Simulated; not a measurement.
# KF: the dielectric function

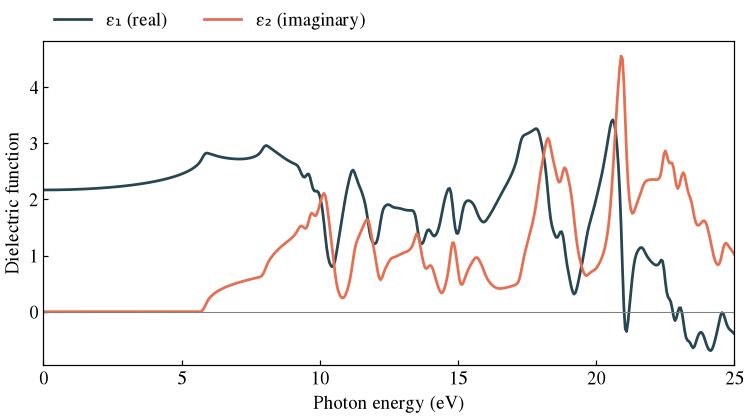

Carobbiite (KF), space group Fm3̄m (No. 225), with a = 5.344 Å. The program computed the response with LDA, for independent particles, on a mesh of 10 × 10 × 10 k-points, with Gaussian lines of 0.17 eV full width.

With the ions held still, the dielectric constant at zero frequency is 2.17; its root, 1.47, is the refractive index between the lattice vibrations and the gap. ε₂ is largest at 20.9 eV, where it reaches 4.55, with further clear peaks at 18.3, 22.5 and 23.1 eV. The smallest vertical gap on the mesh is 5.81 eV.

Small bumps, above all near the onset, can be left over from the k-mesh. No excitons are included, and in a crystal with so wide a gap they dominate the measured onset. Local fields are left out too. LDA as a rule gives too small a gap, so direct absorption probably starts at a higher energy in the real crystal.

Measured cost: 7.7 s on 2 threads of Intel Xeon Platinum 8488C (Sapphire Rapids), shared host (SCF and optical response, LDA, KF, 2 atoms, k-mesh 7×7×7, cutoff 420 eV, dense mesh 10×10×10).
